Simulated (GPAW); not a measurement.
## Dielectric function and optical constants of BaZrO3

Aim: the dielectric function of BaZrO3, and the optical constants that follow from it.

Method: DFT, PBE, plane-wave PAW (GPAW data sets), scalar-relativistic, RPA, optical limit, in GPAW 26.7.0.

## Step 1: Set-up

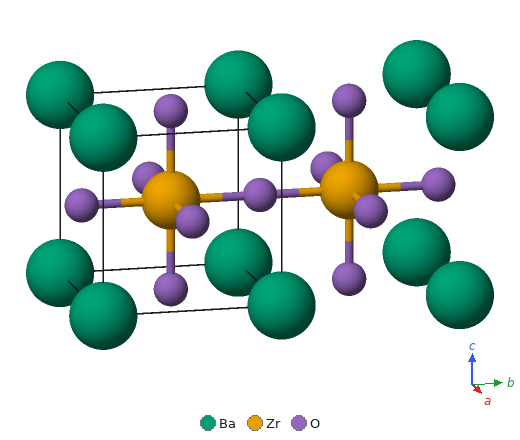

The cell as given, slightly off an axis (barium teal, zirconium orange, oxygen purple). 1×2×1 cells are drawn. Some periodic images of atoms are drawn too.

Structure file:

```cif
data_structure
_symmetry_space_group_name_H-M 'Pm-3m'
_symmetry_Int_Tables_number 221
_cell_length_a 4.1913
_cell_length_b 4.1913
_cell_length_c 4.1913
_cell_angle_alpha 90.000
_cell_angle_beta 90.000
_cell_angle_gamma 90.000
_cell_volume 73.63
loop_
_atom_site_label
_atom_site_type_symbol
_atom_site_symmetry_multiplicity
_atom_site_Wyckoff_symbol
_atom_site_fract_x
_atom_site_fract_y
_atom_site_fract_z
_atom_site_occupancy
Ba1 Ba 1 a 0.00000 0.00000 0.00000 1
Zr1 Zr 1 b 0.50000 0.50000 0.50000 1
O1 O 3 c 0.50000 0.50000 0.00000 1
```

## Step 2: Ground state

First the ground state: is it a metal or has it a gap?

This step: DFT, PBE, plane-wave PAW (GPAW data sets), scalar-relativistic, ground state (GPAW 26.7.0).

Input file gs.py:

```python
from ase import Atoms
from ase.dft.bandgap import bandgap
from gpaw import GPAW, PW, FermiDirac

atoms = Atoms(['Ba', 'Zr', 'O', 'O', 'O'],
              cell=[[4.191340000000, 0.000000000000, 0.000000000000],
                    [0.000000000000, 4.191340000000, 0.000000000000],
                    [0.000000000000, 0.000000000000, 4.191340000000]],
              scaled_positions=[[0.000000000000, 0.000000000000, 0.000000000000],
                                [0.500000000000, 0.500000000000, 0.500000000000],
                                [0.500000000000, 0.500000000000, 0.000000000000],
                                [0.500000000000, 0.000000000000, 0.500000000000],
                                [0.000000000000, 0.500000000000, 0.500000000000]],
              pbc=[True, True, True])
atoms.calc = GPAW(mode=PW(500), xc='PBE', kpts={'size': (5, 5, 5), 'gamma': True},
                  occupations=FermiDirac(0.05), maxiter=150, txt='gs.txt')
print('energy (eV)', atoms.get_potential_energy())
print('Fermi level (eV)', atoms.calc.get_fermi_level())
print('valence electrons', atoms.calc.get_number_of_electrons())
print('gap (eV)', bandgap(atoms.calc, output=None)[0])
print('direct gap (eV)', bandgap(atoms.calc, direct=True, output=None)[0])
atoms.calc.write('gs.gpw')
```

Command:

```
> OMP_NUM_THREADS=1 python gs.py
```

Numbers of over 12 decimals in the logs are rounded to 6 here.

What it wrote:

```text
__  _  _
 | _ |_)|_||  |
 |__||  | ||/\| - 26.7.0

Versions:
  Python: 3.12.14
  ASE:    3.29.0
  Numpy:  2.5.5
  Scipy:  1.18.1
  Libxc:  7.0.0

Input parameters:
  mode=PW(ecut=500.0),
  kpts=MonkhorstPack(size=(5, 5, 5), gamma=True),
  maxiter=150,
  occupations=Occupations(name='fermi-dirac', width=0.05, fixmagmom=False),
  xc=XC(name='PBE')

Diagonalizing LCAO Hamiltonian
Converting LCAO to pw mode
    .---------.
   /|         |
  / |         |
 *  |         |
 | O|  Zr     |
 |  .---------.
 | /  OO     /
 |/         /
 Ba--------*

Atoms  # Å, Bohr magnetons
|   | symbol |        x |        y |        z |    initial magnetic moments |
| 0 |     Ba | 0.000000 | 0.000000 | 0.000000 | ( 0.0000,  0.0000,  0.0000) |
| 1 |     Zr | 2.095670 | 2.095670 | 2.095670 | ( 0.0000,  0.0000,  0.0000) |
| 2 |      O | 2.095670 | 2.095670 | 0.000000 | ( 0.0000,  0.0000,  0.0000) |
| 3 |      O | 2.095670 | 0.000000 | 2.095670 | ( 0.0000,  0.0000,  0.0000) |
| 4 |      O | 0.000000 | 2.095670 | 2.095670 | ( 0.0000,  0.0000,  0.0000) |

Unit cell  # Å
| periodic |        x |        y |        z |  lengths |    angles |
|      yes | 4.191340 | 0.000000 | 0.000000 | 4.191340 | 90.000000 |
|      yes | 0.000000 | 4.191340 | 0.000000 | 4.191340 | 90.000000 |
|      yes | 0.000000 | 0.000000 | 4.191340 | 4.191340 | 90.000000 |

Number of symmetries: 48
Symmetry operations  # r_c * U_cc + t_c -> r_c
|    | kind |            matrix            |
|  0 |  E   |  1, 0, 0,  0, 1, 0,  0, 0, 1 |
|  1 |  σ   |  1, 0, 0,  0, 1, 0,  0, 0,-1 |
|  2 |  σ   |  1, 0, 0,  0, 0, 1,  0, 1, 0 |
|  3 |  C4  |  1, 0, 0,  0, 0, 1,  0,-1, 0 |
|  4 |  C4  |  1, 0, 0,  0, 0,-1,  0, 1, 0 |
|  5 |  σ   |  1, 0, 0,  0, 0,-1,  0,-1, 0 |
|  6 |  σ   |  1, 0, 0,  0,-1, 0,  0, 0, 1 |
|  7 |  C2  |  1, 0, 0,  0,-1, 0,  0, 0,-1 |
|  8 |  σ   |  0, 1, 0,  1, 0, 0,  0, 0, 1 |
|  9 |  C2  |  0, 1, 0,  1, 0, 0,  0, 0,-1 |
| 10 |  C3  |  0, 1, 0,  0, 0, 1,  1, 0, 0 |
| 11 |  S6  |  0, 1, 0,  0, 0, 1, -1, 0, 0 |
| 12 |  S6  |  0, 1, 0,  0, 0,-1,  1, 0, 0 |
| 13 |  C3  |  0, 1, 0,  0, 0,-1, -1, 0, 0 |
| 14 |  C4  |  0, 1, 0, -1, 0, 0,  0, 0, 1 |
| 15 |  S4  |  0, 1, 0, -1, 0, 0,  0, 0,-1 |
| 16 |  C3  |  0, 0, 1,  1, 0, 0,  0, 1, 0 |
| 17 |  S6  |  0, 0, 1,  1, 0, 0,  0,-1, 0 |
| 18 |  σ   |  0, 0, 1,  0, 1, 0,  1, 0, 0 |
| 19 |  C4  |  0, 0, 1,  0, 1, 0, -1, 0, 0 |
| 20 |  C2  |  0, 0, 1,  0,-1, 0,  1, 0, 0 |
| 21 |  S4  |  0, 0, 1,  0,-1, 0, -1, 0, 0 |
| 22 |  S6  |  0, 0, 1, -1, 0, 0,  0, 1, 0 |
| 23 |  C3  |  0, 0, 1, -1, 0, 0,  0,-1, 0 |
| 24 |  S6  |  0, 0,-1,  1, 0, 0,  0, 1, 0 |
| 25 |  C3  |  0, 0,-1,  1, 0, 0,  0,-1, 0 |
| 26 |  C4  |  0, 0,-1,  0, 1, 0,  1, 0, 0 |
| 27 |  σ   |  0, 0,-1,  0, 1, 0, -1, 0, 0 |
| 28 |  S4  |  0, 0,-1,  0,-1, 0,  1, 0, 0 |
| 29 |  C2  |  0, 0,-1,  0,-1, 0, -1, 0, 0 |
| 30 |  C3  |  0, 0,-1, -1, 0, 0,  0, 1, 0 |
| 31 |  S6  |  0, 0,-1, -1, 0, 0,  0,-1, 0 |
| 32 |  C4  |  0,-1, 0,  1, 0, 0,  0, 0, 1 |
| 33 |  S4  |  0,-1, 0,  1, 0, 0,  0, 0,-1 |
| 34 |  S6  |  0,-1, 0,  0, 0, 1,  1, 0, 0 |
| 35 |  C3  |  0,-1, 0,  0, 0, 1, -1, 0, 0 |
| 36 |  C3  |  0,-1, 0,  0, 0,-1,  1, 0, 0 |
| 37 |  S6  |  0,-1, 0,  0, 0,-1, -1, 0, 0 |
| 38 |  σ   |  0,-1, 0, -1, 0, 0,  0, 0, 1 |
| 39 |  C2  |  0,-1, 0, -1, 0, 0,  0, 0,-1 |
| 40 |  σ   | -1, 0, 0,  0, 1, 0,  0, 0, 1 |
| 41 |  C2  | -1, 0, 0,  0, 1, 0,  0, 0,-1 |
| 42 |  C2  | -1, 0, 0,  0, 0, 1,  0, 1, 0 |
| 43 |  S4  | -1, 0, 0,  0, 0, 1,  0,-1, 0 |
| 44 |  S4  | -1, 0, 0,  0, 0,-1,  0, 1, 0 |
| 45 |  C2  | -1, 0, 0,  0, 0,-1,  0,-1, 0 |
| 46 |  C2  | -1, 0, 0,  0,-1, 0,  0, 0, 1 |
| 47 |  i   | -1, 0, 0,  0,-1, 0,  0, 0,-1 |

BZ-sampling:
  Number of BZ points: 125
  Number of IBZ points: 10

  Monkhorst-Pack size: [5, 5, 5]
  Monkhorst-Pack shift: [0, 0, 0]

K-points  # in reciprocal-cell coordinates
|   |                                coordinates |     weight |
| 0 | (  0.00000000,   0.00000000,   0.00000000) | 0.00800000 |
| 1 | (  0.20000000,   0.00000000,   0.00000000) | 0.04800000 |
| 2 | (  0.20000000,   0.20000000,   0.00000000) | 0.09600000 |
| 3 | (  0.20000000,   0.20000000,   0.20000000) | 0.06400000 |
| 4 | (  0.40000000,   0.00000000,   0.00000000) | 0.04800000 |
| 5 | (  0.40000000,   0.20000000,   0.00000000) | 0.19200000 |
| 6 | (  0.40000000,   0.20000000,   0.20000000) | 0.19200000 |
| 7 | (  0.40000000,   0.40000000,   0.00000000) | 0.09600000 |
| 8 | (  0.40000000,   0.40000000,   0.20000000) | 0.19200000 |
| 9 | (  0.40000000,   0.40000000,   0.40000000) | 0.06400000 |

Plane wave coefficients: 1887
Cutoff: 500.0 eV

Spin-components: 1 (collinear spins)
Bands:           28
Projectors:      27
Spin-degeneracy: 2
Datatype:        complex128

Parallelization:
  kpt:    1
  domain: 1
  band:   1

Density:
  Valence electrons: 40.0
  Components: 1
  Grid points: [24 24 24]
  Charge: 0.0  # |e|

Potential:
  Grid points: [24 24 24]

species:
  Ba:
    name:    Barium
    id:
    Z:       56.0
    valence: 10
    core:    46
    charge:  0.0  # [|e|]
    compensation charges:
      type: gauss
      rc: 0.37  # [Å]
      lmax: 2
    cutoffs:
      filter: 2.06  # [Å]
      core: 2.33  # [Å]
    projectors
    | kind |    occ | energy [eV] | rcut [Å] |
    |   5s |  2.000 |     -33.644 |    1.164 |
    |   6s |  2.000 |      -3.229 |    1.164 |
    |   5p |  6.000 |     -18.744 |    1.164 |
    |    p |        |       0.000 |    1.164 |
    |    d |        |       0.000 |    1.164 |
    |    d |        |      27.211 |    1.164 |

    Using partial waves for Ba as LCAO basis

  Zr:
    name:    Zirconium
    id:
    Z:       40.0
    valence: 12
    core:    28
    charge:  0.0  # [|e|]
    compensation charges:
      type: gauss
      rc: 0.40  # [Å]
      lmax: 2
    cutoffs:
      filter: 2.39  # [Å]
      core: 1.59  # [Å]
    projectors
    | kind |    occ | energy [eV] | rcut [Å] |
    |   4s |  2.000 |     -54.478 |    1.323 |
    |   5s |  2.000 |      -4.438 |    1.323 |
    |   4p |  6.000 |     -32.467 |    1.334 |
    |   5p |  0.000 |      -1.470 |    1.334 |
    |   4d |  2.000 |      -3.600 |    1.244 |
    |    d |        |      23.611 |    1.244 |

    Using partial waves for Zr as LCAO basis

  O:
    name:    Oxygen
    id:
    Z:       8.0
    valence: 6
    core:    2
    charge:  0.0  # [|e|]
    compensation charges:
      type: gauss
      rc: 0.21  # [Å]
      lmax: 2
    cutoffs:
      filter: 1.17  # [Å]
      core: 0.83  # [Å]
    projectors
    | kind |    occ | energy [eV] | rcut [Å] |
    |   2s |  2.000 |     -23.961 |    0.688 |
    |   2p |  4.000 |      -9.029 |    0.598 |
    |    s |        |       3.251 |    0.688 |
    |    p |        |      18.182 |    0.598 |
    |    d |        |       0.000 |    0.619 |

    Using partial waves for O as LCAO basis

Reference energy: -325293.970650  # eV

eigensolver:
  PPCG
  Converge bands: occupied
  niter=2

density mixing:
  MSR1-Mixer
  Pratt-step length: 0.05
  Maximum mixing coefficient: 0.75
  Old densities: 10
  SVD Regularization: 0.005
  Good broyden scale: 1.0
  Trust region scale: 1.0
  Backstep threshold: 4.0
  History deletion threshold: 6.0
  Fourier metric: weight=20.0, sigma=0.015

occupation numbers:
  Fermi-Dirac:
    width: 0.0500  # eV

poisson solver:
  ecut: 4000.0  # eV

xc functional:
  name: PBE with 2 nearest neighbor stencil

convergence criteria:
- Maximum [total energy] change in last 3 cyles: 0.0005 eV / valence electron
- Maximum integral of absolute [dens]ity change: 0.0001 electrons / valence electron
- Maximum integral of absolute [eigenst]ate change: 4e-08 eV^2 / valence electron
maximum number of iterations: 150

SCF iterations
|iter     |      energy | eigst |  dens |
|iter:   1||  -44.427827 | +0.10 |       |
|iter:   2||  -43.138445 | -1.39 | -0.88 |
|iter:   3||  -40.081797 | -0.32 | -0.94 |
|iter:   4||  -40.069622 | -1.97 | -1.50 |
|iter:   5||  -40.078224c| -2.81 | -1.72 |
|iter:   6||  -40.079228c| -4.20 | -2.56 |
|iter:   7||  -40.079353c| -5.27 | -3.07 |
|iter:   8||  -40.079362c| -6.30 | -3.67 |
|iter:   9||  -40.079362c| -7.79c| -4.63c|

Converged in 9 steps
SCF loop duration: 10.323 s (1.147 s/step)
Energy contributions relative to reference atoms: (reference = -325293.970650)

Energy contributions:
  Kinetic:          36.648739
  Coulomb:         -37.796806
  Zero:              0.187636
  External:          0.000000
  Xc:              -39.118931
  Entropy:          -0.000000
  Spinorbit:         0.000000
  ----------------------------
  Free energy:     -40.079362
  Extrapolated:    -40.079362

dipole moment: (-37.144108, -37.144108, -37.144108)  # |e|*Ang

Fermi level: 8.201
Eigenvalues  # (at kpt = [0.000, 0.000, 0.000])
| band index |      eig [eV] | occ [0-2] |
|          0 |       -39.807 |     2.000 |
|        ... |               |           |
|         12 |         5.779 |     2.000 |
|         13 |         5.779 |     2.000 |
|         14 |         6.234 |     2.000 |
|         15 |         6.234 |     2.000 |
|         16 |         6.234 |     2.000 |
|         17 |         7.019 |     2.000 |
|         18 |         7.019 |     2.000 |
|         19 |         7.019 |     2.000 |
|         20 |        10.423 |     0.000 |
|         21 |        10.423 |     0.000 |
|         22 |        10.423 |     0.000 |
|         23 |        11.907 |     0.000 |
|         24 |        11.907 |     0.000 |
|         25 |        13.143 |     0.000 |
|         26 |        14.652 |     0.000 |
|         27 |        14.652 |     0.000 |

Gap: 3.306 eV
Transition (v -> c):
  (s=0, k=9, n=19, [0.40, 0.40, 0.40]) -> (s=0, k=0, n=20, [0.00, 0.00, 0.00])
Direct/indirect transitions are different
Direct gap: 3.404 eV
Transition at: (s=0, k=0, n=19, [0.00, 0.00, 0.00])

--- standard output ---
energy (eV) -40.079362
Fermi level (eV) 8.201034
valence electrons 40.0
gap (eV) 3.306221
direct gap (eV) 3.404488
```

Run time: 13 s. Hardware: 1 thread of Arm Neoverse V1, shared host; peak memory 0.16 GiB.

This step gave:

| Property | Result |
| --- | --- |
| energy | -40.08 eV |
| Fermi energy | 8.201 eV |
| gap on the k-mesh | 3.306 eV |
| direct gap on the mesh | 3.404 eV |
| electrons | 40 |

There is a gap, 3.31 eV on this mesh (points off the mesh can give less), so no carriers' term is needed.

## Step 3: Bands for the response

The response needs many more empty bands than the density does.

This step: DFT, PBE, plane-wave PAW (GPAW data sets), scalar-relativistic, bands at fixed density (GPAW 26.7.0).

Input file nscf.py:

```python
from ase.dft.bandgap import bandgap
from gpaw import GPAW, FermiDirac

calc = GPAW('gs.gpw').fixed_density(kpts={'size': (7, 7, 7), 'gamma': True}, nbands=80, convergence={'bands': 74},
                                    occupations=FermiDirac(0.001), txt='nscf.txt')
print('gap (eV)', bandgap(calc, output=None)[0])
print('direct gap (eV)', bandgap(calc, direct=True, output=None)[0])
print('top band over the Fermi level (eV)', min(calc.get_eigenvalues(kpt=k)[73] for k in range(len(calc.get_ibz_k_points()))) - calc.get_fermi_level())
calc.write('full.gpw', mode='all')
```

Command:

```
> OMP_NUM_THREADS=1 python nscf.py
```

What it wrote:

```text
Diagonalizing LCAO Hamiltonian
Converting LCAO to pw mode
convergence criteria:
- Maximum integral of absolute [eigenst]ate change: 4e-08 eV^2 / valence electron
maximum number of iterations: 150

SCF iterations
|iter     |      energy | eigst |  dens |
|iter:   1||             | +3.64 |       |
|iter:   2||             | +2.48 |       |
|iter:   3||             | +1.50 |       |
|iter:   4||             | +0.60 |       |
|iter:   5||             | -0.05 |       |
|iter:   6||             | -0.65 |       |
|iter:   7||             | -1.28 |       |
|iter:   8||             | -1.89 |       |
|iter:   9||             | -2.56 |       |
|iter:  10||             | -3.20 |       |
|iter:  11||             | -3.92 |       |
|iter:  12||             | -4.57 |       |
|iter:  13||             | -5.28 |       |
|iter:  14||             | -5.95 |       |
|iter:  15||             | -6.67 |       |
|iter:  16||             | -7.17 |       |
|iter:  17||             | -7.53c|       |
SCF steps: 17
  __  _  _
 | _ |_)|_||  |
 |__||  | ||/\| - 26.7.0

Versions:
  Python: 3.12.14
  ASE:    3.29.0
  Numpy:  2.5.5
  Scipy:  1.18.1
  Libxc:  7.0.0

Input parameters:
  mode=PW(ecut=500.0),
  convergence={'bands': 74},
  gpts=array([24, 24, 24]),
  kpts=MonkhorstPack(size=(7, 7, 7), gamma=True),
  maxiter=150,
  nbands=80,
  occupations=Occupations(name='fermi-dirac', width=0.001, fixmagmom=False),
  parallel={},
  xc=XC(name='PBE')

--- standard output ---
gap (eV) 3.258704
direct gap (eV) 3.404488
top band over the Fermi level (eV) 37.579694
```

Run time: 1.7 min. Hardware: 1 thread; peak memory 0.23 GiB.

Numbers from this step:

```
gap on the k-mesh : 3.259 eV
```

[end of part 1 of 2]

[Machine, clock and banner lines and Python warnings are left out of the logs.]

[Logs are printed without paths, hosts, clocks, repeated set-up lines and the standing remarks that a program may print on its own settings, such as how far it seeks lower states.]

[Hosts, paths, dates, database ids (printed as entryN), source tags and the programs' standing remarks are cut or masked in the printed files.]
